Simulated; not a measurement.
**BH₃+ (doublet): one geometry, many settings at scale of all distances = 0.880**

What do other methods and options give for BH₃+ (doublet) at this geometry, and how long do they take?

Computed with an electronic-structure code, Gaussian basis. Level: the settings change from run to run.

16 further runs of the same task are left out: 12 that didn't finish, 4 set aside as unsound or not needed.

### Step 1. The system

The geometry derives from a PBE0/def2-TZVP stationary point (not a proven minimum). All distances are scaled together.

4 atoms, charge 1, spin multiplicity 2.

Atoms are counted from 1 here; the program's logs count them from 0.

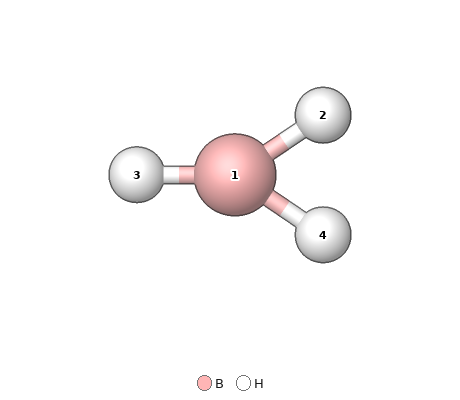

The geometry (boron pink, hydrogen white); atoms are numbered from 1 in the order of the file.

As a file:

```xyz
4
charge 1, multiplicity 2
B     0.00000    0.00000    0.05996
H     0.00000    0.63165   -0.86821
H     0.00000    0.00000    1.09327
H     0.00000   -0.63165   -0.86821
```

### Step 2. CCSDT on ROHF/def2-TZVP

Contents of in.yaml:

```yaml
crystal:
  periodic: [false, false, false]
  atoms:
    - {symbol: B, position_ang: [0.000000, 0.000000, 0.059963]}
    - {symbol: H, position_ang: [0.000000, 0.631650, -0.868213]}
    - {symbol: H, position_ang: [0.000000, 0.000000, 1.093271]}
    - {symbol: H, position_ang: [0.000000, -0.631650, -0.868213]}
basis:
  gaussian: {orbitals: def2-TZVP}
total_charge: 1
magnetization: {spin_polarized: false, initial_magnetization: 1}
correlation: {method: ccsdt, electrons: outside_noble_gas}
accuracy: high
```

Command:

```bash
> dft run in.yaml --threads 1 --pin off --events-out ev --progress --plain --max-ram 2393MiB
```

Output:

```text
Functional definition: HF
  name "HF"
  cite "Fock, Z. Phys. 61, 126 (1930) doi:10.1007/BF01340294"
  parent pbe
  exchange = exact_x
  correlation = 0
812 factors; integrals over basis functions are off by at most 3.5e-9 eV
mean field evaluation 1: about -705.8182 eV, gradient 1.0e1 eV
mean field evaluation 2: about -705.8179 eV, gradient 1.0e1 eV
mean field evaluation 4: about -706.2702 eV, gradient 3.3e-1 eV
mean field evaluation 8: about -706.2708 eV, gradient 3.2e-5 eV
mean field evaluation 16: about -706.2708 eV, gradient 5.7e-8 eV
mean field -706.27082411 eV, -25.9549740586 hartree, gradient 5.7e-8 eV, S^2 0.750000; 0 other end points of the search recorded, 0 dependent functions left out
1 core orbitals not correlated: weight in the atoms' cores, before any rotation towards them, 1.000 or more for the frozen orbitals, at most 0.000 for the correlated occupied ones
reference -706.27082411 eV, -25.9549740586 hartree; 3, 2 occupied and 45, 46 virtual orbitals, 812 factors
second order -2.18224405 eV of doubles, -0.07479418 eV of singles
cycle   1  -2.64571758 eV  change   -3.9e-1 eV  update   4.1e-2
cycle   2  -2.82662244 eV  change   -1.8e-1 eV  update   1.6e-2
cycle   3  -2.82969244 eV  change   -3.1e-3 eV  update   3.6e-3
cycle   4  -2.83174902 eV  change   -2.1e-3 eV  update   1.4e-3
cycle   5  -2.83132638 eV  change    4.2e-4 eV  update   4.4e-4
cycle   6  -2.83132336 eV  change    3.0e-6 eV  update   1.5e-4
cycle   7  -2.83142875 eV  change   -1.1e-4 eV  update   5.5e-5
cycle   8  -2.83142363 eV  change    5.1e-6 eV  update   1.8e-5
cycle   9  -2.83141659 eV  change    7.0e-6 eV  update   5.2e-6
cycle  10  -2.83141869 eV  change   -2.1e-6 eV  update   1.6e-6
cycle  11  -2.83141922 eV  change   -5.3e-7 eV  update   5.4e-7
cycle  12  -2.83141909 eV  change    1.3e-7 eV  update   1.7e-7
cycle  13  -2.83141899 eV  change    1.1e-7 eV  update   6.1e-8
cycle  14  -2.83141894 eV  change    4.2e-8 eV  update   2.2e-8
cycle  15  -2.83141895 eV  change   -2.6e-9 eV  update   1.1e-8
cycle  16  -2.83141895 eV  change   -1.4e-9 eV  update   1.0e-8
cycle  17  -2.83141895 eV  change    1.1e-9 eV  update   3.2e-9
cycle  18  -2.83141895 eV  change  -3.3e-10 eV  update   1.1e-9
cycle  19  -2.83141895 eV  change  -2.2e-10 eV  update  3.7e-10
Total energy: -709.10224306 eV, -26.0590267857 hartree
```

Run time: 10 s. Hardware: 1 thread of Arm Neoverse V1, shared host.

From the report: correlation -2.8314 eV; T1 0.016; largest double amplitude 0.04.

### Step 3. MRCISD+Q(relaxed)(1,9)/6-31G*

Changes to in.yaml since step 2:

```diff
@@ -8,6 +8,5 @@
 basis:
-  gaussian: {orbitals: def2-TZVP}
+  gaussian: {orbitals: "6-31G*", fitting: {mean_field: def2-universal-jkfit}}
 total_charge: 1
 magnetization: {spin_polarized: false, initial_magnetization: 1}
-correlation: {method: ccsdt, electrons: outside_noble_gas}
-accuracy: high
+correlation: {method: fic_mrcisd_q_relaxed, electrons: all, active_space: {window: {electrons: 1, orbitals: 9}}}
```

Launched as before.

Output:

```text
Functional definition: HF
  name "HF"
  cite "Fock, Z. Phys. 61, 126 (1930) doi:10.1007/BF01340294"
  parent pbe
  exchange = exact_x
  correlation = 0
129 factors; integrals over basis functions are off by at most 5.5e-2 eV
mean field evaluation 1: about -705.5186 eV, gradient 9.6e0 eV
mean field evaluation 2: about -705.8683 eV, gradient 1.9e0 eV
mean field evaluation 4: about -705.8841 eV, gradient 2.2e-1 eV
mean field evaluation 8: about -705.8844 eV, gradient 1.2e-6 eV
mean field -705.88435045 eV, -25.9407714136 hartree, gradient 1.2e-6 eV, S^2 0.750000; 0 other end points of the search recorded, 0 dependent functions left out
reference -705.88435045 eV, -25.9407714136 hartree; 4, 3 occupied and 17, 18 virtual orbitals, 129 factors
state -705.88435045 eV, -25.9407714136 hartree
contracted CI cycle   1: correlation 0.00000000 eV, 0.0000000000 hartree, residual 1.38e1 eV
contracted CI cycle   2: correlation -2.07733904 eV, -0.0763408015 hartree, residual 2.18e0 eV
contracted CI cycle   3: correlation -2.14560598 eV, -0.0788495654 hartree, residual 5.59e-1 eV
contracted CI cycle   4: correlation -2.15043285 eV, -0.0790269495 hartree, residual 1.40e-1 eV
contracted CI cycle   5: correlation -2.15085188 eV, -0.0790423488 hartree, residual 5.13e-2 eV
contracted CI cycle   6: correlation -2.15089597 eV, -0.0790439690 hartree, residual 1.38e-2 eV
contracted CI cycle   7: correlation -2.15089920 eV, -0.0790440878 hartree, residual 4.23e-3 eV
contracted CI cycle   8: correlation -2.15089956 eV, -0.0790441007 hartree, residual 1.38e-3 eV
contracted CI cycle   9: correlation -2.15089959 eV, -0.0790441020 hartree, residual 4.13e-4 eV
state -705.88435045 eV, -25.9407714136 hartree; corrected -708.11336415 eV, -26.0226861559 hartree
WARN: 8 active orbitals are nearly empty or full. The corrections depend on them more than the energy does, and are more stable in an active space without them
Total energy: -708.11336415 eV, -26.0226861559 hartree
```

It took 2.8 s on 1 thread of Arm Neoverse V1, shared host; peak memory 0.3 GiB.

From the report: 3 determinants; active occupations 1.00, 0.00, 0.00, 0.00, 0.00, 0.00, 0.00, 0.00, 0.00. The report marks this result as in doubt.

### Step 4. CCSD(T) on ROHF/aug-cc-pVDZ

Contents of in.yaml:

```yaml
crystal:
  periodic: [false, false, false]
  atoms:
    - {symbol: B, position_ang: [0.000000, 0.000000, 0.059963]}
    - {symbol: H, position_ang: [0.000000, 0.631650, -0.868213]}
    - {symbol: H, position_ang: [0.000000, 0.000000, 1.093271]}
    - {symbol: H, position_ang: [0.000000, -0.631650, -0.868213]}
basis:
  gaussian: {orbitals: aug-cc-pVDZ, fitting: {mean_field: def2-universal-jkfit}}
total_charge: 1
magnetization: {spin_polarized: false, initial_magnetization: 1}
hamiltonian: {pseudopotentials: {relativity: scalar}}
correlation: {method: ccsd_t, electrons: all}
```

The command is unchanged.

Output:

```text
Functional definition: HF
  name "HF"
  cite "Fock, Z. Phys. 61, 126 (1930) doi:10.1007/BF01340294"
  parent pbe
  exchange = exact_x
  correlation = 0
129 factors; integrals over basis functions are off by at most 2.1e-1 eV
mean field evaluation 1: about -705.7243 eV, gradient 1.0e1 eV
mean field evaluation 2: about -706.1358 eV, gradient 2.0e0 eV
mean field evaluation 4: about -706.1542 eV, gradient 2.9e-1 eV
mean field evaluation 8: about -705.7243 eV, gradient 1.0e1 eV
mean field -706.15469799 eV, -25.9507065022 hartree, gradient 1.9e-6 eV, S^2 0.750000; 0 other end points of the search recorded, 0 dependent functions left out
mean field evaluation 16: about -706.2647 eV, gradient 1.4e-4 eV
reference -706.15469799 eV, -25.9507065022 hartree; 4, 3 occupied and 46, 47 virtual orbitals, 129 factors
second order -1.97183420 eV of doubles, -0.07172342 eV of singles
cycle   1  -2.43988482 eV  change   -4.0e-1 eV  update   3.9e-2
cycle   2  -2.57183798 eV  change   -1.3e-1 eV  update   1.3e-2
cycle   3  -2.57476915 eV  change   -2.9e-3 eV  update   2.7e-3
cycle   4  -2.57499432 eV  change   -2.3e-4 eV  update   6.7e-4
cycle   5  -2.57488408 eV  change    1.1e-4 eV  update   1.9e-4
cycle   6  -2.57490116 eV  change   -1.7e-5 eV  update   6.2e-5
cycle   7  -2.57492481 eV  change   -2.4e-5 eV  update   1.9e-5
cycle   8  -2.57491991 eV  change    4.9e-6 eV  update   5.2e-6
perturbative correction -0.03324797 eV, -0.0012218403 hartree
Total energy: -708.76286587 eV, -26.0465549039 hartree
Relativity: scalar
```

Wall time 0.6 s (1 thread of Arm Neoverse V1, shared host).

From the report: correlation -2.6082 eV; T1 0.013; largest double amplitude 0.04.

### Step 5. MP2 on UHF/6-31G*

Contents of in.yaml:

```yaml
crystal:
  periodic: [false, false, false]
  atoms:
    - {symbol: B, position_ang: [0.000000, 0.000000, 0.059963]}
    - {symbol: H, position_ang: [0.000000, 0.631650, -0.868213]}
    - {symbol: H, position_ang: [0.000000, 0.000000, 1.093271]}
    - {symbol: H, position_ang: [0.000000, -0.631650, -0.868213]}
basis:
  gaussian: {orbitals: "6-31G*"}
total_charge: 1
magnetization: {spin_polarized: true, initial_magnetization: 1}
correlation: {method: mp2, electrons: valence}
scf: {lower_state_search: off}
```

Launched as before.

Output:

```text
Functional definition: HF
  name "HF"
  cite "Fock, Z. Phys. 61, 126 (1930) doi:10.1007/BF01340294"
  parent pbe
  exchange = exact_x
  correlation = 0
these checks for a lower state are left out or cut short: stability, starts, cluster_reference, orbital_swaps, neighbouring_geometries, increment
235 factors; integrals over basis functions are off by at most 4.9e-4 eV
mean field evaluation 1: about -705.5395 eV, gradient 7.7e0 eV
mean field evaluation 2: about -705.5411 eV, gradient 7.7e0 eV
mean field evaluation 4: about -705.9586 eV, gradient 3.2e-1 eV
mean field evaluation 8: about -705.9600 eV, gradient 1.0e-6 eV
mean field -705.96002198 eV, -25.9435522909 hartree, gradient 5.8e-7 eV, S^2 0.754614; 0 other end points of the search recorded, 0 dependent functions left out
1 core orbitals not correlated: weight in the atoms' cores, before any rotation towards them, 1.000 or more for the frozen orbitals, at most 0.000 for the correlated occupied ones
reference -705.96002198 eV, -25.9435522909 hartree; 3, 2 occupied and 17, 18 virtual orbitals, 235 factors
second order -1.54054528 eV of doubles, -0.00000000 eV of singles
Total energy: -707.50056726 eV, -26.0001662858 hartree
Checks for a lower state left out: stability, starts, cluster_reference, orbital_swaps, neighbouring_geometries, increment
```

Wall time 0.09 s (1 thread of Arm Neoverse V1, shared host).

From the report: ⟨S²⟩ of the determinant 0.755 (pure doublet: 0.75).

### Step 6. CCSDT on ROHF/def2-SVPD

Contents of in.yaml:

```yaml
crystal:
  periodic: [false, false, false]
  atoms:
    - {symbol: B, position_ang: [0.000000, 0.000000, 0.059963]}
    - {symbol: H, position_ang: [0.000000, 0.631650, -0.868213]}
    - {symbol: H, position_ang: [0.000000, 0.000000, 1.093271]}
    - {symbol: H, position_ang: [0.000000, -0.631650, -0.868213]}
basis:
  gaussian: {orbitals: def2-SVPD, point_charges: [{charge: 1.00, position_ang: [4.354, 0.383, -0.649]}]}
total_charge: 1
magnetization: {spin_polarized: false, initial_magnetization: 1}
correlation: {method: ccsdt, electrons: valence, diis_vectors: 12}
scf: {omitted_lower_state_checks: [cluster_reference]}
output: {forces: true}
```

The command is unchanged.

Output:

```text
Functional definition: HF
  name "HF"
  cite "Fock, Z. Phys. 61, 126 (1930) doi:10.1007/BF01340294"
  parent pbe
  exchange = exact_x
  correlation = 0
these checks for a lower state are left out or cut short: cluster_reference
733 factors; integrals over basis functions are off by at most 2.0e-7 eV
mean field evaluation 1: about -701.7019 eV, gradient 9.5e0 eV
mean field evaluation 2: about -701.7009 eV, gradient 9.5e0 eV
mean field evaluation 4: about -702.0997 eV, gradient 2.5e-1 eV
mean field evaluation 8: about -702.1001 eV, gradient 1.9e-5 eV
mean field -702.10009242 eV, -25.8017024960 hartree, gradient 1.2e-6 eV, S^2 0.750000; 0 other end points of the search recorded, 0 dependent functions left out
1 core orbitals not correlated: weight in the atoms' cores, before any rotation towards them, 1.000 or more for the frozen orbitals, at most 0.000 for the correlated occupied ones
reference -702.10009242 eV, -25.8017024960 hartree; 3, 2 occupied and 40, 41 virtual orbitals, 733 factors
second order -1.96772332 eV of doubles, -0.07275372 eV of singles
cycle   1  -2.43762830 eV  change   -4.0e-1 eV  update   4.1e-2
cycle   2  -2.60707696 eV  change   -1.7e-1 eV  update   1.5e-2
cycle   3  -2.61305433 eV  change   -6.0e-3 eV  update   3.5e-3
cycle   4  -2.61411375 eV  change   -1.1e-3 eV  update   1.1e-3
cycle   5  -2.61372509 eV  change    3.9e-4 eV  update   4.3e-4
cycle   6  -2.61375195 eV  change   -2.7e-5 eV  update   1.5e-4
cycle   7  -2.61384415 eV  change   -9.2e-5 eV  update   6.0e-5
cycle   8  -2.61384265 eV  change    1.5e-6 eV  update   2.4e-5
cycle   9  -2.61383025 eV  change    1.2e-5 eV  update   1.1e-5
cycle  10  -2.61383474 eV  change   -4.5e-6 eV  update   6.4e-6
cycle  11  -2.61383595 eV  change   -1.2e-6 eV  update   2.9e-6
cycle  12  -2.61383451 eV  change    1.4e-6 eV  update   9.2e-7
cycle  13  -2.61383456 eV  change   -4.9e-8 eV  update   3.2e-7
the calculation of the forces begins
Total energy: -704.71392698 eV, -25.8977591443 hartree
Atom 0 at     0.000000     0.000000     0.059963 Å, force    -0.753965    -0.024742     0.985429 eV/Å
Atom 1 at     0.000000     0.631650    -0.868213 Å, force    -0.047924     2.241189    -3.447432 eV/Å
Atom 2 at     0.000000     0.000000     1.093271 Å, force     0.140264     0.001511     5.998727 eV/Å
Atom 3 at     0.000000    -0.631650    -0.868213 Å, force    -0.054022    -2.281795    -3.475216 eV/Å
Dipole moment:    -0.059837    -0.007365    -0.231880 e Å
Checks for a lower state left out: cluster_reference
```

Run time: 29 s. Hardware: 1 thread of Arm Neoverse V1, shared host; peak memory 0.43 GiB.

From the report: correlation -2.6138 eV; T1 0.015; largest double amplitude 0.04.

### Step 7. The runs in one table

 † marks a result that the program doubts.

| level | correlated | functions | energy (eV) | time |
| --- | --- | --- | --- | --- |
| CCSDT on ROHF/def2-TZVP | outside noble gas | 49 | -709.1022 | 10 s |
| MRCISD+Q(relaxed)(1,9)/6-31G* † | all | 21 | -708.1134 | 2.8 s |
| CCSD(T) on ROHF/aug-cc-pVDZ (relativity set) | all | 50 | -708.7629 | 0.6 s |
| MP2 on UHF/6-31G* | valence | 21 | -707.5006 | 0.09 s |
| CCSDT on ROHF/def2-SVPD (beside a point charge) | valence | 44 | -704.7139 | 29 s |

### Step 8. What came out

```
quantity                                                  value
    runs                                                      5
quickest                              MP2 on UHF/6-31G*, 0.09 s
 slowest  CCSDT on ROHF/def2-SVPD (beside a point charge), 29 s
```

What this shows: Total energies in different bases, with other cores or another treatment of relativity can't be set against each other. CCSDT on ROHF/def2-SVPD (beside a point charge) took 317 times as long as MP2 on UHF/6-31G*; the jobs differ in more than the method.
